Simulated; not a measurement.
## Grüneisen parameters and expansion of NbC (Niobocarbide, Fm-3m)

Which modes of NbC (Niobocarbide) drive its thermal expansion?

Main program and level: unnamed code; DFT PBEsol, scalar-relativistic, plane waves, PAW; PAW set soft_1.

## 1. The structure

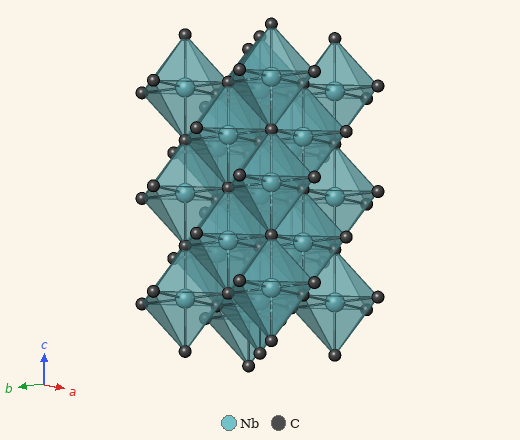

The cell as given, from a free direction (niobium teal, carbon dark grey). 1×1×2 cells are drawn. This picture shows the conventional cell, with its axes. Some periodic images of atoms are drawn too.

## 2. Probe on a coarse mesh

A cheap single point shows whether the cell is a metal or an insulator and how far it is from rest; that sets the k-mesh and the occupations of what follows.

Input file input.yaml:

```yaml
crystal:
  lattice:
    - [0.0, 2.23455, 2.23455]
    - [2.23455, 0.0, 2.23455]
    - [2.23455, 2.23455, 0.0]
  atoms:
    - { symbol: Nb, position: [0.0, 0.0, 0.0] }
    - { symbol: C, position: [0.5, 0.5, 0.5] }
kpoints:
  mp_grid: { grid: [8, 8, 8] }
hamiltonian:
  xc: pbesol
  pseudopotentials: { kind: paw, paw: { folder: soft_1 }, xc_functional: pbe }
scf:
  occupations: { method: gaussian, width: 0.1 }
  lower_state_search: "off"
output:
  forces: true
  stress: true
  eigenvalues: true
```

Command:

```console
dft run input.yaml --threads 8 --pin off --max-ram 16384MiB --backend cpu --events-out ev --progress --plain --runs-dir out
```

Numbers of over 12 decimals in the logs are rounded to 6 here.

Log:

```text
Engine: dft, aarch64-unknown-linux-gnu
Pseudopotentials: kind: paw
Pseudopotential: Nb, paw, valence charge 13, recommended cutoff 420 eV (normal), soft_1/Nb.paw
Pseudopotential: C, paw, valence charge 4, recommended cutoff 420 eV (normal), soft_1/C.paw
Functional definition: PBEsol
  exchange = pbesol_x
  correlation = pbesol_c
Crystal: 2 atoms, lattice volume = 22.315 Å³
Basis set: ecut = 420 eV, 411 PW (Γ), exchange–correlation on 48×48×48 points (8 copies of the dense FFT grid, shifted against one another)
Bands: 13, of which v1, the nominal top of the filled ones, is band 9 counted from 1 (8 counted from 0)
Symmetry: 48 space group operations
Space group: Fm-3m (ITA 225), of the structure as read, at distance tolerance 2.8e-5 Å
k-points: 29 of 512
Non-local potential: Nb, projectors of the file, l = 0: 3, l = 1: 2, l = 2: 2, l = 3: 1
Non-local potential: C, projectors of the file, l = 0: 2, l = 1: 2, l = 2: 1
PAW form: soft (Blöchl's): semilocal exchange-correlation on the pseudo side does not see the compensation charge
PAW frozen core: Nb, regenerated for the run's functional, and the local potential with it (the file was generated under x = pbe(κ = 0.804, μ = 0.219515), c = pbe(β = 0.066725))
PAW frozen core: C, regenerated for the run's functional, and the local potential with it (the file was generated under x = pbe(κ = 0.804, μ = 0.219515), c = pbe(β = 0.066725))
PAW one-centre angular grid: Nb, 590 points (default); XC on 64 Gauss nodes
PAW one-centre angular grid: C, 110 points (default); XC on 64 Gauss nodes
Initial density: superposition of atomic densities (chi_scale 0.1, normalization cell, long waves kept (reshape's long-wave potential 0.00 eV rms))
Initial wavefunctions: pseudopotential atomic-orbital guess
Functional: x = pbesol(κ = 0.804, μ = 0.123457), c = pbesol(β = 0.046)
SCF iter   1: F=—  HF=-4745.536352 eV  |F-HF|=—  |Δ(HF+E_count)|=         —  Δρ=1.58e-1  dr2=8.22e0  ethr=3.10e-3  ⟨swp⟩=5.0  Hψ=1831  notcnv=0
preconditioner: auto → none  [metal: Δε(μ)=0.050 eV  Ē_g=10.651 eV  σ=0.100 eV  W_gap=0.27  n_scr=8 (ndim 8)  ℏωp=23.6 eV  f_vac=0.000  D(μ)=1.76/eV (n_scr^D=14)  sad-step TF]
SCF iter   2: F=—  HF=-4744.486406 eV  |F-HF|=—  |Δ(HF+E_count)|=    1.05e0  Δρ=1.13e-1  dr2=4.22e0  ethr=3.10e-3  ⟨swp⟩=2.1  Hψ=737  notcnv=0  defer=11
SCF iter   3: F=—  HF=-4743.440891 eV  |F-HF|=—  |Δ(HF+E_count)|=    1.05e0  Δρ=2.19e-2  dr2=1.51e-1  ethr=3.10e-3  ⟨swp⟩=2.6  Hψ=715  notcnv=0  defer=11
SCF iter   4: F=—  HF=-4743.408174 eV  |F-HF|=—  |Δ(HF+E_count)|=   3.27e-2  Δρ=1.15e-3  dr2=7.25e-5  ethr=8.86e-4  ⟨swp⟩=5.1  Hψ=3284  notcnv=0  defer=14
automatic band count: the SCF goes on with 17 bands, as 13 were too few: the levels above may hold too much charge
SCF iter   5: F=—  HF=-4743.407994 eV  |F-HF|=—  |Δ(HF+E_count)|=   1.80e-4  Δρ=2.34e-4  dr2=6.02e-6  ethr=4.26e-7  ⟨swp⟩=2.3  Hψ=983  notcnv=0  defer=14
SCF iter   6: F=—  HF=-4743.407997 eV  |F-HF|=—  |Δ(HF+E_count)|=   3.01e-6  Δρ=4.10e-5  dr2=4.92e-7  ethr=3.54e-8  ⟨swp⟩=2.6  Hψ=628  notcnv=0  defer=14
SCF iter   7: F=-4743.407997 eV  HF=-4743.407997 eV  |F-HF|=1.21e-8  |Δ(HF+E_count)|=   1.32e-7  Δρ=7.35e-6  dr2=1.49e-8  ethr=5.88e-10  ⟨swp⟩=7.3  Hψ=2171  notcnv=0
SCF 1 converged in 7 iterations: F = -4743.407997 eV  dr2 = 1.49e-8
  greatest PAW one-centre occupation: 0.998 electrons in one spin orbital (limit 2), on the Nb atom at site 0 (counted from 0), in its partial waves of l = 0
SCF converged after 7 iterations
Free energy (F): -4743.407997 eV
Harris-Foulkes:  -4743.407997 eV  (|F-HF|=1.21e-8)
Internal energy: -4743.403741 eV  (E = F + TS)
E sigma→0 (E₀):  -4743.405869 eV
Entropy (-TS):   -0.004256 eV (-2.128 meV/atom)
Fermi energy:    18.834750 eV
--- Per-component energies (eV) ---
  E_band       = -33.773703
  E_kinetic    = 459.853767
  E_local      = -649.113285  (includes V_loc(G=0)·N_el)
  E_nonlocal   = 117.278619
  E_hartree    = 211.548190
  E_xc         = -212.817931
  E_vxc        = -259.849546  (∫ρ·V_xc dr)
  E_paw        = -3121.313302  (= ΣΔE_a)
  E_vpaw       = -125.036837  (= ΣTr[D̂ρ^β])
  E_aug_tail   = 0.000049  (compensation charges beyond the density's cutoff)
  E_ewald      = -1549.049658
  E_core_change = 0.209810  (= ΣΔE_core)
  E_smearing   = -0.004256  (= −TS)
  E_closure    = 0.000000  (closes the sum)
  Σ components = -4743.407997   (vs F -4743.407997, Δ=0.00e0)
--- Forces (eV/Å), atoms counted from 1 ---
  atom   1  Nb    -0.00000000     0.00000000    -0.00000000
  atom   2  C      0.00000000     0.00000000     0.00000000
  max |Σ_I F_I| component: 2.30e-30 eV/Å
--- Stress (GPa, compression-positive) ---
       -4.007964       0.000000       0.000000
       -0.000000      -4.007964       0.000000
       -0.000000      -0.000000      -4.007964
  P = ⅓ Tr σ = -4.0080 GPa (-40.080 kbar)
--- Band table (eV; the first three rows and the last of 29) ---
  k-point 0: bands = [... 5 lower, 17.3648, 17.3648, 17.3648, 18.4985, 18.4985, 18.4985, 19.0465, 19.0465, ... 4 higher]
  k-point 1: bands = [... 5 lower, 16.0256, 16.4253, 16.4253, 17.9636, 17.9636, 19.1278, 21.2977, 21.2977, ... 4 higher]
  k-point 2: bands = [... 5 lower, 14.0196, 14.8764, 14.8764, 18.9157, 18.9157, 19.8568, 24.0299, 24.0299, ... 4 higher]
  k-point 28: bands = [... 5 lower, 14.0552, 14.3017, 14.3017, 20.2405, 20.2405, 21.9581, 23.8995, 24.1381, ... 4 higher]
```

The job ended after 1.1 s (8 threads of Arm Neoverse N1, shared host; peak memory 0.28 GiB).

This step gave:

```yaml
pressure: -4.008 GPa
volume_per_atom: 11.16 Å³/atom
gap_on_the_k_mesh: 0 eV
```

The start is under -4.0 GPa at this level and looks like a metal on this mesh.

## 3. Finding the static equilibrium

Phonons are second derivatives about a minimum, so cell and atoms are relaxed first, inside the symmetry of the start.

input.yaml, as its differences from that of step 2:

```diff
@@ -9,3 +9,3 @@
 kpoints:
-  mp_grid: { grid: [8, 8, 8] }
+  mp_grid: { grid: [16, 16, 16] }
 hamiltonian:
@@ -20 +20,6 @@
   eigenvalues: true
+relax:
+  adjacent_minimum: "off"
+  f_tol: 0.005
+  max_steps: 80
+  cell: { stress_tol: 0.05 }
```

Log:

```text
[...]
Crystal: 2 atoms, lattice volume = 22.315 Å³
Basis set: ecut = 420 eV, 411 PW (Γ), exchange–correlation on 48×48×48 points (8 copies of the dense FFT grid, shifted against one another)
Bands: 13, of which v1, the nominal top of the filled ones, is band 9 counted from 1 (8 counted from 0)
Symmetry: 48 space group operations
[...]
k-points: 145 of 4096
[...]
SCF iter   1: F=—  HF=-4745.556440 eV  |F-HF|=—  |Δ(HF+E_count)|=         —  Δρ=1.59e-1  dr2=8.34e0  ethr=3.10e-3  ⟨swp⟩=5.0  Hψ=9147  notcnv=0
[...]
SCF iter   7: F=-4743.414818 eV  HF=-4743.414818 eV  |F-HF|=1.59e-9  |Δ(HF+E_count)|=   1.98e-8  Δρ=2.67e-6  dr2=2.02e-9  ethr=8.55e-11  ⟨swp⟩=2.0  Hψ=5622  notcnv=0
SCF 1 converged in 7 iterations: F = -4743.414818 eV  dr2 = 2.02e-9
[...]
relax step   1: F+E_penalty+E_count = -4743.41481757 eV  Δ(F+E_penalty+E_count) = +0.000e0 eV  max|allowed force component| = 6.344e-30 eV/Å  Δτ_max = 0.0000 Å  P = -4.033 GPa  Ω = 22.315 Å³  (7 SCF iters, dr2 threshold 1.00e-7 eV, accepted)
Crystal: 2 atoms, lattice volume = 21.881 Å³
[...]
iter 1 solved again at ethr=3.89e-5 eV; its pass at ethr=3.10e-3 eV (dr2=6.61e-3 eV) is discarded
[...]
SCF iter   6: F=-4743.417829 eV  HF=-4743.417829 eV  |F-HF|=1.43e-10  |Δ(HF+E_count)|=  6.66e-10  Δρ=7.80e-7  dr2=1.68e-10  ethr=1.99e-11  ⟨swp⟩=1.8  Hψ=5132  notcnv=0
SCF 2 converged in 6 iterations: F = -4743.417829 eV  dr2 = 1.68e-10
relax step   2: F+E_penalty+E_count = -4743.41782855 eV  Δ(F+E_penalty+E_count) = -3.011e-3 eV  max|allowed force component| = 2.169e-30 eV/Å  Δτ_max = 0.0000 Å  P = +2.199 GPa  Ω = 21.881 Å³  energy of the carried Pulay correction = +3.844e-4 eV  (6 SCF iters, dr2 threshold 2.00e-7 eV, accepted)
Crystal: 2 atoms, lattice volume = 22.032 Å³
[...]
SCF iter   6: F=-4743.418705 eV  HF=-4743.418705 eV  |F-HF|=1.82e-11  |Δ(HF+E_count)|=  9.19e-11  Δρ=2.71e-7  dr2=2.06e-11  ethr=2.01e-12  ⟨swp⟩=1.0  Hψ=4884  notcnv=0
SCF 3 converged in 6 iterations: F = -4743.418705 eV  dr2 = 2.06e-11
relax step   3: F+E_penalty+E_count = -4743.41870474 eV  Δ(F+E_penalty+E_count) = -8.762e-4 eV  max|allowed force component| = 1.397e-30 eV/Å  Δτ_max = 0.0000 Å  P = -0.044 GPa  Ω = 22.032 Å³  energy of the carried Pulay correction = +2.496e-4 eV  (6 SCF iters, dr2 threshold 2.00e-7 eV, accepted)
[...]
relax step   4: F+E_penalty+E_count = -4743.41846501 eV  Δ(F+E_penalty+E_count) = +2.397e-4 eV  max|allowed force component| = 1.874e-30 eV/Å  Δτ_max = 0.0000 Å  P = -0.059 GPa  Ω = 22.032 Å³  stress off target by 5.93e-2 GPa  SCF on the basis re-selected at this cell (its energy is not comparable with the rows above)  (8 SCF iters)
[...]
relax step   5: F+E_penalty+E_count = -4743.41846938 eV  Δ(F+E_penalty+E_count) = -4.370e-6 eV  max|allowed force component| = 2.130e-29 eV/Å  Δτ_max = 0.0000 Å  P = -0.001 GPa  Ω = 22.028 Å³  energy of the carried Pulay correction = +3.617e-6 eV  (7 SCF iters, dr2 threshold 8.78e-9 eV, accepted)
[...]
SCF iter   1: F=—  HF=-4743.418462 eV  |F-HF|=—  |Δ(HF+E_count)|=         —  Δρ=1.50e-6  dr2=1.88e-10  ethr=2.61e-8  ⟨swp⟩=3.2  Hψ=15094  notcnv=0
eigensolver tolerance schedule: the retry pair's looser diagonalisation over-reported the residual by 23669.65 of it (diagonalisation noise at 0.25 of the residual, at the tolerance the schedule requests for it); recorded, not acted on — ethr = c·dr2/N_el stays at c = 1.0e-1
[...]
SCF iter   2: F=—  HF=-4743.418460 eV  |F-HF|=—  |Δ(HF+E_count)|=   2.18e-6  Δρ=7.20e-7  dr2=3.44e-11  ethr=1.10e-12  ⟨swp⟩=2.9  Hψ=3849  notcnv=0
[...]
SCF iter   7: F=-4743.418460 eV  HF=-4743.418460 eV  |F-HF|=0.00e0  |Δ(HF+E_count)|=  2.73e-12  Δρ=9.69e-10  dr2=2.60e-16  ethr=1.00e-12  ⟨swp⟩=1.9  Hψ=4747  notcnv=0
SCF 6 converged in 7 iterations: F = -4743.418460 eV  dr2 = 2.60e-16
relax step   6: F+E_penalty+E_count = -4743.41845952 eV  Δ(F+E_penalty+E_count) = +9.856e-6 eV  max|allowed force component| = 1.867e-29 eV/Å  Δτ_max = 0.0000 Å  P = -0.001 GPa  Ω = 22.028 Å³  stress off target by 7.86e-4 GPa  SCF on the basis re-selected at this cell (its energy is not comparable with the rows above)  (7 SCF iters)
[...]
SCF converged after 7 iterations
Free energy (F): -4743.418460 eV
[...]
Internal energy: -4743.414888 eV  (E = F + TS)
E sigma→0 (E₀):  -4743.416674 eV
Entropy (-TS):   -0.003572 eV (-1.786 meV/atom)
Fermi energy:    18.948956 eV
[...]
--- Stress (GPa, compression-positive) ---
       -0.000786      -0.000000      -0.000000
        0.000000      -0.000786      -0.000000
       -0.000000       0.000000      -0.000786
  P = ⅓ Tr σ = -0.0008 GPa (-0.008 kbar)
--- Band table (eV; the first three rows and the last of 145) ---
  k-point 0: bands = [... 5 lower, 17.6153, 17.6153, 17.6153, 18.7608, 18.7608, 18.7608, 19.3318, 19.3318]
  k-point 1: bands = [... 5 lower, 17.1538, 17.4543, 17.4543, 18.1571, 18.1571, 19.0257, 20.2970, 20.2970]
  k-point 2: bands = [... 5 lower, 16.2632, 16.6659, 16.6659, 18.2244, 18.2244, 19.4035, 21.6083, 21.6083]
  k-point 144: bands = [... 5 lower, 14.2751, 14.5423, 14.5423, 20.5386, 20.5386, 22.3022, 24.2738, 24.5410]
--- Relaxed structure (4 steps of the walk, 4 accepted, 2 SCFs on fresh bases) ---
  F+E_penalty+E_count = -4743.41845952 eV   max|allowed force component| = 1.867e-29 eV/Å   (the final SCF, on the basis selected at the relaxed cell)
  cell:  # Å, volume = 22.0283 Å³
    - [0, 2.224933, 2.224933]
    - [2.224933, 0, 2.224933]
    - [2.224933, 2.224933, 0]
  atoms:
    - { symbol: Nb, position: [0, 0, 0] }
    - { symbol: C, position: [0.500000, 0.500000, 0.500000] }
```

Elapsed: 4.9 s, on 8 threads; peak memory 0.36 GiB; 30 s of CPU time.

Step by step:

| step | energy less that of the first step (eV) | largest force component (eV/Å) | pressure (GPa) | volume (Å³) |
| --- | --- | --- | --- | --- |
| 1 | 0.0000 | 0.0000 | -4.03 | 22.32 |
| 2 | -0.0030 | 0.0000 | 2.20 | 21.88 |
| 3 | -0.0039 | 0.0000 | -0.04 | 22.03 |
| 4* | -0.0036 | 0.0000 | -0.06 | 22.03 |
| 5 | -0.0037 | 0.0000 | 0.00 | 22.03 |
| 6* | -0.0036 | 0.0000 | 0.00 | 22.03 |

Relaxation steps marked * repeat the geometry before them on a plane-wave basis chosen anew for their cell, so energy and pressure can jump there.

Forces are held to the 48 operations that the run works with; a distortion that breaks them can't arise in this run.

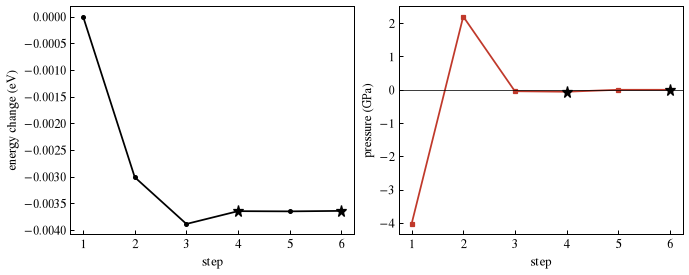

Energy and pressure along the relaxation. Stars mark steps on a basis chosen anew.

| conventional cell, symmetrised | before | after | change |
| --- | --- | --- | --- |
| a (Å) | 4.469 | 4.450 | -0.4 % |
| b (Å) | 4.469 | 4.450 | -0.4 % |
| c (Å) | 4.469 | 4.450 | -0.4 % |
| volume (Å³/atom) | 11.16 | 11.01 | -1.3 % |

Final coordinates:

```xyz
2
Lattice="0.0000 2.2249 2.2249 2.2249 0.0000 2.2249 2.2249 2.2249 0.0000" Properties=species:S:1:pos:R:3 pbc="T T T"
Nb    0.0000    0.0000    0.0000
C     2.2249    2.2249    2.2249
```

This step gave:

- pressure: -7.86e-4 GPa
- volume per atom: 11.01 Å³/atom

The relaxation ends with a pressure of 0.00 GPa.

## 4. Tight relaxation

The thresholds are tightened for a last relaxation ahead of the phonons, and where mesh or smearing change with them the cell follows.

input.yaml, the sections that differ from step 3:

```yaml
crystal:
  lattice:
    - [0.0, 2.2249334339, 2.2249334339]
    - [2.2249334339, 0.0, 2.2249334339]
    - [2.2249334339, 2.2249334339, 0.0]
  atoms:
    - { symbol: Nb, position: [0.0, 0.0, 0.0] }
    - { symbol: C, position: [0.5, 0.5, 0.5] }
scf:
  occupations: { method: methfessel_paxton, width: 0.2 }
  lower_state_search: "off"
output:
  forces: true
  stress: true
  eigenvalues: true
  write_density: true
  write_potential: true
  elf: true
  volumetric_format: npy
relax:
  adjacent_minimum: "off"
  f_tol: 0.001
  max_steps: 60
  cell: { stress_tol: 0.01 }
# kpoints, hamiltonian: as in step 3
```

Log:

```text
[...]
Crystal: 2 atoms, lattice volume = 22.028 Å³
Basis set: ecut = 420 eV, 411 PW (Γ), exchange–correlation on 48×48×48 points (8 copies of the dense FFT grid, shifted against one another)
Bands: 13, of which v1, the nominal top of the filled ones, is band 9 counted from 1 (8 counted from 0)
Symmetry: 48 space group operations
[...]
k-points: 145 of 4096
[...]
SCF iter   1: F=—  HF=-4745.562999 eV  |F-HF|=—  |Δ(HF+E_count)|=         —  Δρ=1.61e-1  dr2=8.32e0  ethr=3.10e-3  ⟨swp⟩=5.0  Hψ=9039  notcnv=0
[...]
SCF iter   7: F=-4743.416642 eV  HF=-4743.416642 eV  |F-HF|=5.53e-9  |Δ(HF+E_count)|=   2.45e-8  S|Δr|=    0.00e0  Δρ=4.94e-6  dr2=6.82e-9  ethr=5.88e-10  ⟨swp⟩=11.0  Hψ=14790  notcnv=0
SCF 1 converged in 7 iterations: F = -4743.416642 eV  dr2 = 6.82e-9
[...]
relax step   1: F+E_penalty+E_count = -4743.41664190 eV  Δ(F+E_penalty+E_count) = +0.000e0 eV  max|allowed force component| = 4.536e-30 eV/Å  Δτ_max = 0.0000 Å  P = -0.015 GPa  Ω = 22.028 Å³  (7 SCF iters, dr2 threshold 1.00e-7 eV, accepted)
Crystal: 2 atoms, lattice volume = 22.027 Å³
Bands: 17, of which v1, the nominal top of the filled ones, is band 9 counted from 1 (8 counted from 0)
[...]
SCF iter   3: F=-4743.416643 eV  HF=-4743.416643 eV  |F-HF|=5.46e-12  |Δ(HF+E_count)|=   6.44e-9  S|Δr|=    0.00e0  Δρ=6.05e-7  dr2=3.97e-11  ethr=3.28e-12  ⟨swp⟩=5.0  Hψ=9974  notcnv=0
SCF 2 converged in 3 iterations: F = -4743.416643 eV  dr2 = 3.97e-11
relax step   2: F+E_penalty+E_count = -4743.41664331 eV  Δ(F+E_penalty+E_count) = -1.418e-6 eV  max|allowed force component| = 2.531e-30 eV/Å  Δτ_max = 0.0000 Å  P = +0.007 GPa  Ω = 22.027 Å³  energy of the carried Pulay correction = +1.377e-6 eV  (3 SCF iters, dr2 threshold 5.57e-10 eV, accepted)
[...]
SCF iter   4: F=-4743.416643 eV  HF=-4743.416643 eV  |F-HF|=1.82e-12  |Δ(HF+E_count)|=  5.46e-12  S|Δr|=    0.00e0  Δρ=3.77e-8  dr2=4.13e-13  ethr=1.00e-12  ⟨swp⟩=3.8  Hψ=8398  notcnv=0
SCF 3 converged in 4 iterations: F = -4743.416643 eV  dr2 = 4.13e-13
relax step   3: F+E_penalty+E_count = -4743.41664331 eV  Δ(F+E_penalty+E_count) = -1.091e-11 eV  max|allowed force component| = 1.611e-30 eV/Å  Δτ_max = 0.0000 Å  P = +0.007 GPa  Ω = 22.027 Å³  stress off target by 7.21e-3 GPa  SCF on the basis re-selected at this cell (its energy is not comparable with the rows above)  (4 SCF iters)
basis re-selected at this cell: Δ(F+E_penalty+E_count) = -1.091e-11 eV, ΔP = -0.000 GPa vs the last step (what re-selecting the basis moved, of the pressure what is left beyond the Pulay correction that the steps carried, after the strain that the cell walked since its last selection, with what the two solves' SCF thresholds leave and, on support functions, any second-order correction that the steps lacked; it is no  [...]
SCF converged after 4 iterations
Stability not checked: this state was not tested for a lower state beside it, because cold or Methfessel-Paxton smearing, or corrected tetrahedra, fill the levels in a way that the test cannot read (fill_not_monotonic; see scf.lower_state_search)
Free energy (F): -4743.416643 eV
[...]
Internal energy: -4743.416509 eV  (E = F + TS)
E sigma→0 (E₀):  -4743.416610 eV
Entropy (-TS):   -0.000135 eV (-0.067 meV/atom)
Fermi energy:    18.956880 eV
[...]
--- Stress (GPa, compression-positive) ---
        0.007209      -0.000000      -0.000000
       -0.000000       0.007209      -0.000000
       -0.000000      -0.000000       0.007209
  P = ⅓ Tr σ = 0.0072 GPa (0.072 kbar)
--- Band table (eV; the first three rows and the last of 145) ---
  k-point 0: bands = [... 5 lower, 17.6166, 17.6166, 17.6166, 18.7622, 18.7622, 18.7622, 19.3332, 19.3332, ... 4 higher]
  k-point 1: bands = [... 5 lower, 17.1550, 17.4555, 17.4555, 18.1584, 18.1584, 19.0272, 20.2985, 20.2985, ... 4 higher]
  k-point 2: bands = [... 5 lower, 16.2644, 16.6671, 16.6671, 18.2258, 18.2258, 19.4049, 21.6098, 21.6098, ... 4 higher]
  k-point 144: bands = [... 5 lower, 14.2763, 14.5435, 14.5435, 20.5402, 20.5402, 22.3040, 24.2757, 24.5431, ... 4 higher]
--- Relaxed structure (2 steps of the walk, 2 accepted, 1 SCFs on fresh bases) ---
[...]
cell:  # Å, volume = 22.0268 Å³
    - [0, 2.224882, 2.224882]
    - [2.224882, 0, 2.224882]
    - [2.224882, 2.224882, 0]
  atoms:
    - { symbol: Nb, position: [0, 0, 0] }
    - { symbol: C, position: [0.5, 0.5, 0.5] }
```

Run time: 2.8 s. Hardware: 8 threads; peak memory 0.37 GiB; 17 s of CPU time.

Little changed from the start: no atom moved by 0.005 Å and no cell edge by 0.1 %.

Numbers from this step:

```yaml
pressure: 0.007209 GPa
```

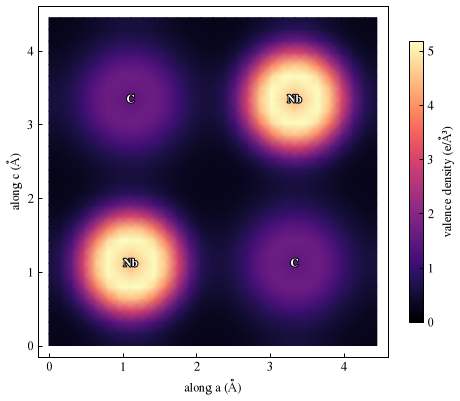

Valence density in the ac plane of the conventional cell at fractional y = 0.000, with atoms of Nb and C within 0.2 Å of it. It is the smooth field of the valence electrons, not physical close to the nuclei. The map starts off the cell's origin, so that atoms lie inside it.

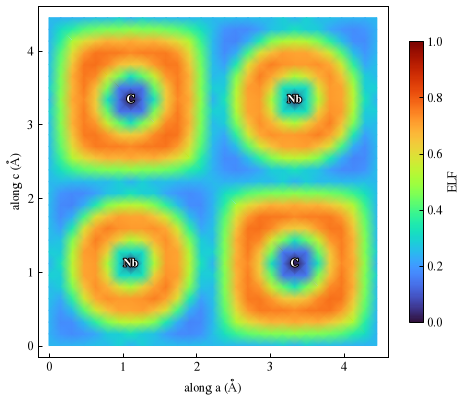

ELF in the ac plane of the conventional cell at fractional y = 0.000, with atoms of Nb and C within 0.2 Å of it. It is the smooth field of the valence electrons, not physical close to the nuclei. The map starts off the cell's origin, so that atoms lie inside it.

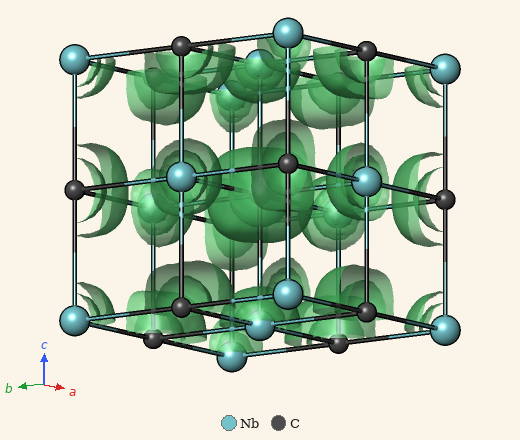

Surface of ELF = 0.7.

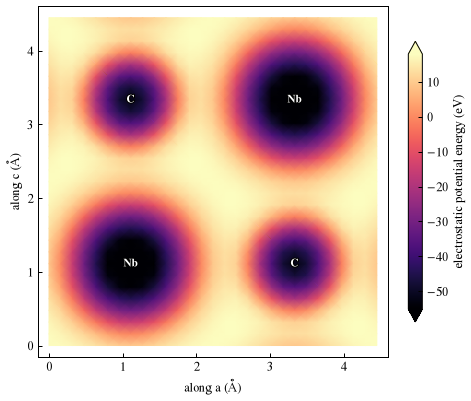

Electrostatic potential energy in the ac plane of the conventional cell at fractional y = 0.000, with atoms of Nb and C within 0.2 Å of it. With pseudopotentials it is smooth inside the atoms' cores, unlike the true potential. The map starts off the cell's origin, so that atoms lie inside it.

The residual pressure is 0.0072 GPa, small enough for phonons.

(Continued in part 2 of 3.)

[Logs are printed without paths, hosts, clocks, repeated set-up lines and the standing remarks that a program may print on its own settings, such as how far it seeks lower states.]

[Hosts, paths, dates, database ids (printed as entryN), source tags and the programs' standing remarks are cut or masked in the printed files.]

[A step with changed settings may run another functional than the one named; its input shows which.]

[Of the runs on displaced cells, only some may be shown.]
